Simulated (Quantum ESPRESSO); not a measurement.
## How AlP absorbs and reflects light

Wanted: where AlP starts to absorb, how strongly, and its refractive index. The cell comes from an older database entry, whose edges can differ from later determinations, mostly by under a per cent.

Program: Quantum ESPRESSO 7.5. Level of theory: DFT, PBE, plane waves with norm-conserving potentials (PseudoDojo), scalar-relativistic, independent-particle optical response without local fields and without the non-local commutator. Results are calculated unless marked as measured.

The database entry behind the starting cell differs from later determinations by our own check (0.1 to 0.3 % short, probably kX units), so it need not match the best structure at ambient conditions.

## (1) Starting point

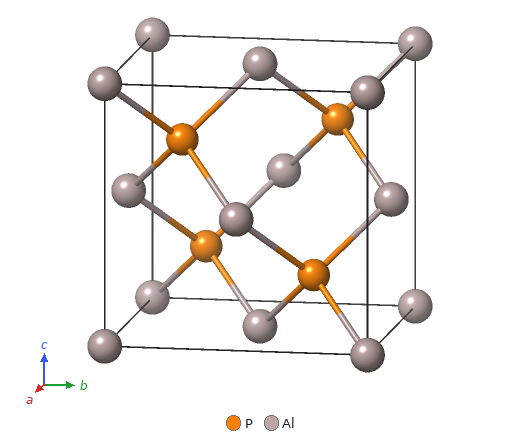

The cell as given, slightly off an axis (phosphorus orange, aluminium light grey). This picture shows the conventional cell, with its axes. Bonds to atoms that aren't drawn are left out. Some periodic images of atoms are drawn too.

## (2) Ground state

First the ground state: is it a metal or has it a gap?

This step: DFT, PBE, plane waves with norm-conserving potentials (PseudoDojo), scalar-relativistic, ground state (Quantum ESPRESSO 7.5).

File scf.in:

```
&control
  calculation = 'scf'
  prefix = 'x'
  outdir = './tmp'
  pseudo_dir = './'
  verbosity = 'high'
/
&system
  ibrav = 0
  nat = 2
  ntyp = 2
  ecutwfc = 70
  occupations = 'smearing'
  smearing = 'fd'
  degauss = 0.003675
  nbnd = 8
/
&electrons
  conv_thr = 1e-09
  electron_maxstep = 100
/
ATOMIC_SPECIES
  P 1.0 P.upf
  Al 1.0 Al.upf
CELL_PARAMETERS angstrom
  0.000000000000 2.725500000000 2.725500000000
  2.725500000000 0.000000000000 2.725500000000
  2.725500000000 2.725500000000 0.000000000000
ATOMIC_POSITIONS crystal
  P 0.750000000000 0.750000000000 0.750000000000
  Al 0.000000000000 0.000000000000 0.000000000000
K_POINTS automatic
  7 7 7 0 0 0
```

Launch:

```
$ mpirun -n 4 pw.x -nk 4 -in scf.in
```

Log:

```text
for quantum simulation of materials; please cite

     using ibrav=0 with symmetry is DISCOURAGED, use correct ibrav instead

     G-vector sticks info
     --------------------
     sticks:   dense  smooth     PW     G-vecs:    dense   smooth      PW
     Sum        1027    1027    301                21595    21595    3479

     Using Slab Decomposition

     bravais-lattice index     =            0
     lattice parameter (alat)  =       7.2838  a.u.
     unit-cell volume          =     273.2531 (a.u.)^3
     number of atoms/cell      =            2
     number of atomic types    =            2
     number of electrons       =         8.00
     number of Kohn-Sham states=            8
     kinetic-energy cutoff     =      70.0000  Ry
     charge density cutoff     =     280.0000  Ry
     scf convergence threshold =      1.0E-09
     mixing beta               =       0.7000
     number of iterations used =            8  plain     mixing
     Exchange-correlation= PBE
                           (   1   4   3   4   0   0   0)

     celldm(1)=   7.283834  celldm(2)=   0.000000  celldm(3)=   0.000000
     celldm(4)=   0.000000  celldm(5)=   0.000000  celldm(6)=   0.000000

     crystal axes: (cart. coord. in units of alat)
               a(1) = (   0.000000   0.707107   0.707107 )
               a(2) = (   0.707107   0.000000   0.707107 )
               a(3) = (   0.707107   0.707107   0.000000 )

     reciprocal axes: (cart. coord. in units 2 pi/alat)
               b(1) = ( -0.707107  0.707107  0.707107 )
               b(2) = (  0.707107 -0.707107  0.707107 )
               b(3) = (  0.707107  0.707107 -0.707107 )

     ./P.upf
     Pseudo is Norm-conserving + core correction, Zval =  5.0
     Generated using ONCVPSP code by D. R. Hamann
     Using radial grid of 1298 points,  6 beta functions with:
                l(1) =   0
                l(2) =   0
                l(3) =   1
                l(4) =   1
                l(5) =   2
                l(6) =   2

     ./Al.upf
     Pseudo is Norm-conserving + core correction, Zval =  3.0
     Generated using ONCVPSP code by D. R. Hamann
     Using radial grid of 1876 points,  6 beta functions with:
                l(1) =   0
                l(2) =   0
                l(3) =   1
                l(4) =   1
                l(5) =   2
                l(6) =   2

     atomic species   valence    mass     pseudopotential
     P                 5.00     1.00000     P ( 1.00)
     Al                3.00     1.00000     Al( 1.00)

     24 Sym. Ops. (no inversion) found

                                    s                        frac. trans.

     [... symmetry matrices left out ...]
   Cartesian axes

     site n.     atom                  positions (alat units)
         1        P      tau(   1) = (   1.0606602   1.0606602   1.0606602  )
         2        Al     tau(   2) = (   0.0000000   0.0000000   0.0000000  )

   Crystallographic axes

     site n.     atom                  positions (cryst. coord.)
         1        P      tau(   1) = (  0.7500000  0.7500000  0.7500000  )
         2        Al     tau(   2) = (  0.0000000  0.0000000  0.0000000  )

     number of k points=    20  Fermi-Dirac smearing, width (Ry)=  0.0037
                       cart. coord. in units 2pi/alat
        k(    1) = (   0.0000000   0.0000000   0.0000000), wk =   0.0058309
        k(    2) = (   0.1010153   0.1010153  -0.1010153), wk =   0.0466472
        k(    3) = (   0.2020305   0.2020305  -0.2020305), wk =   0.0466472
        k(    4) = (   0.3030458   0.3030458  -0.3030458), wk =   0.0466472
        k(    5) = (   0.2020305  -0.0000000   0.0000000), wk =   0.0349854
        k(    6) = (   0.3030458   0.1010153  -0.1010153), wk =   0.1399417
        k(    7) = (   0.4040610   0.2020305  -0.2020305), wk =   0.1399417
        k(    8) = (  -0.2020305  -0.4040610   0.4040610), wk =   0.1399417
        k(    9) = (  -0.1010153  -0.3030458   0.3030458), wk =   0.1399417
        k(   10) = (  -0.0000000  -0.2020305   0.2020305), wk =   0.0699708
        k(   11) = (   0.4040610  -0.0000000   0.0000000), wk =   0.0349854
        k(   12) = (   0.5050763   0.1010153  -0.1010153), wk =   0.1399417
        k(   13) = (  -0.1010153  -0.5050763   0.5050763), wk =   0.1399417
        k(   14) = (   0.0000000  -0.4040610   0.4040610), wk =   0.0699708
        k(   15) = (   0.6060915  -0.0000000   0.0000000), wk =   0.0349854
        k(   16) = (  -0.0000000  -0.6060915   0.6060915), wk =   0.0699708
[...]
cryst. coord.
[...]
k(   13) = (  -0.0000000   0.2857143  -0.4285714), wk =   0.1399417
        k(   14) = (   0.0000000   0.2857143  -0.2857143), wk =   0.0699708
        k(   15) = (   0.0000000   0.4285714   0.4285714), wk =   0.0349854
        k(   16) = (   0.0000000   0.4285714  -0.4285714), wk =   0.0699708
        k(   17) = (   0.1428571   0.2857143   0.4285714), wk =   0.1399417
        k(   18) = (   0.1428571   0.2857143  -0.4285714), wk =   0.2798834
        k(   19) = (   0.1428571   0.4285714  -0.4285714), wk =   0.1399417
        k(   20) = (   0.1428571   0.4285714  -0.2857143), wk =   0.1399417

     Dense  grid:    21595 G-vectors     FFT dimensions: (  40,  40,  40)

     Initial potential from superposition of free atoms

     starting charge       7.9974, renormalised to       8.0000
     Starting wfcs are    8 randomized atomic wfcs

     Self-consistent Calculation

     iteration #  1     ecut=    70.00 Ry     beta= 0.70
     Davidson diagonalization with overlap

            48 MiB given to the printing process from OS
            18 MiB allocation reported by mallinfo(arena+hblkhd)
------------------
     ethr =  1.00E-02,  avg # of iterations =  5.0

     total energy              =     -18.55456369 Ry
     estimated scf accuracy    <       0.09356361 Ry

     iteration #  2     ecut=    70.00 Ry     beta= 0.70
     Davidson diagonalization with overlap

            56 MiB given to the printing process from OS
            24 MiB allocation reported by mallinfo(arena+hblkhd)
------------------
     ethr =  1.17E-03,  avg # of iterations =  2.0

     total energy              =     -18.57435760 Ry
     estimated scf accuracy    <       0.01296759 Ry

     iteration #  3     ecut=    70.00 Ry     beta= 0.70
     Davidson diagonalization with overlap

            58 MiB given to the printing process from OS
            25 MiB allocation reported by mallinfo(arena+hblkhd)
------------------
     ethr =  1.62E-04,  avg # of iterations =  2.9

     total energy              =     -18.57664090 Ry
     estimated scf accuracy    <       0.00050481 Ry

     iteration #  4     ecut=    70.00 Ry     beta= 0.70
     Davidson diagonalization with overlap

            58 MiB given to the printing process from OS
            26 MiB allocation reported by mallinfo(arena+hblkhd)
------------------
     ethr =  6.31E-06,  avg # of iterations =  5.4

     total energy              =     -18.57669430 Ry
     estimated scf accuracy    <       0.00003238 Ry

     iteration #  5     ecut=    70.00 Ry     beta= 0.70
     Davidson diagonalization with overlap

            59 MiB given to the printing process from OS
            26 MiB allocation reported by mallinfo(arena+hblkhd)
------------------
     ethr =  4.05E-07,  avg # of iterations =  2.1

     total energy              =     -18.57670296 Ry
     estimated scf accuracy    <       0.00000045 Ry

     iteration #  6     ecut=    70.00 Ry     beta= 0.70
     Davidson diagonalization with overlap

            60 MiB given to the printing process from OS
            27 MiB allocation reported by mallinfo(arena+hblkhd)
------------------
     ethr =  5.63E-09,  avg # of iterations =  3.1

     End of self-consistent calculation

          k = 0.0000 0.0000 0.0000 (  2733 PWs)   bands (ev):

    -6.4569   5.0804   5.0804   5.0804   8.4062   9.6446   9.6446   9.6446

     occupation numbers
     1.0000   1.0000   1.0000   1.0000   0.0000   0.0000   0.0000   0.0000

          k = 0.1010 0.1010-0.1010 (  2698 PWs)   bands (ev):

    -6.2316   3.5792   4.8923   4.8923   8.7833   9.9953   9.9953  10.4175

     occupation numbers
     1.0000   1.0000   1.0000   1.0000   0.0000   0.0000   0.0000   0.0000

          k = 0.2020 0.2020-0.2020 (  2698 PWs)   bands (ev):

    -5.6140   1.3695   4.5562   4.5562   8.2938  10.2095  10.2095  12.5308

     occupation numbers
     1.0000   1.0000   1.0000   1.0000   0.0000   0.0000   0.0000   0.0000

          k = 0.3030 0.3030-0.3030 (  2725 PWs)   bands (ev):

    -4.9039  -0.2213   4.3419   4.3419   7.9525   9.9467   9.9467  13.3565

     occupation numbers
     1.0000   1.0000   1.0000   1.0000   0.0000   0.0000   0.0000   0.0000

          k = 0.2020-0.0000 0.0000 (  2714 PWs)   bands (ev):

    -6.1559   3.7213   4.4897   4.4897   8.8823   9.6669  10.6453  10.6453

     occupation numbers
     1.0000   1.0000   1.0000   1.0000   0.0000   0.0000   0.0000   0.0000

          k = 0.3030 0.1010-0.1010 (  2706 PWs)   bands (ev):

    -5.6639   2.0154   4.0786   4.0830   8.6781   9.9994  10.7950  11.2506

     occupation numbers
     1.0000   1.0000   1.0000   1.0000   0.0000   0.0000   0.0000   0.0000

     [... further k points left out ...]

     the Fermi energy is     5.9159 ev

!    total energy              =     -18.57670321 Ry
     estimated scf accuracy    <          9.3E-10 Ry
     smearing contrib. (-TS)   =      -0.00000000 Ry
     internal energy E=F+TS    =     -18.57670321 Ry

     The total energy is F=E-TS. E is the sum of the following terms:
     one-electron contribution =       3.36060993 Ry
     hartree contribution      =       1.83844524 Ry
     xc contribution           =      -6.30704786 Ry
     ewald contribution        =     -17.46871052 Ry

     convergence has been achieved in   6 iterations

     XML data file, charge density, pseudopotentials, collected wavefunctions

                                        0.00s GPU  (     124 calls)

=------------------------------------------------------------------------------=
   JOB DONE.
=------------------------------------------------------------------------------=
```

Run time: 1.9 s. Hardware: 4 MPI ranks of Arm Neoverse V2, shared host; peak memory 0.06 GiB; 7.4 s of CPU time.

Numbers from this step:

```
total energy           : -18.58 Ry
gap on the k-mesh      : 1.695 eV
direct gap on the mesh : 3.326 eV
```

There is a gap, 1.69 eV on this mesh (points off the mesh can give less), so no carriers' term is needed.

(Part 1 of 3 ends here.)

[Machine, clock, banner and «Message from routine» lines are left out of the logs.]

[Logs are printed without paths, hosts, clocks, repeated set-up lines and the standing remarks that a program may print on its own settings, such as how far it seeks lower states.]

[Hosts, paths, dates, database ids (printed as entryN), source tags and the programs' standing remarks are cut or masked in the printed files.]
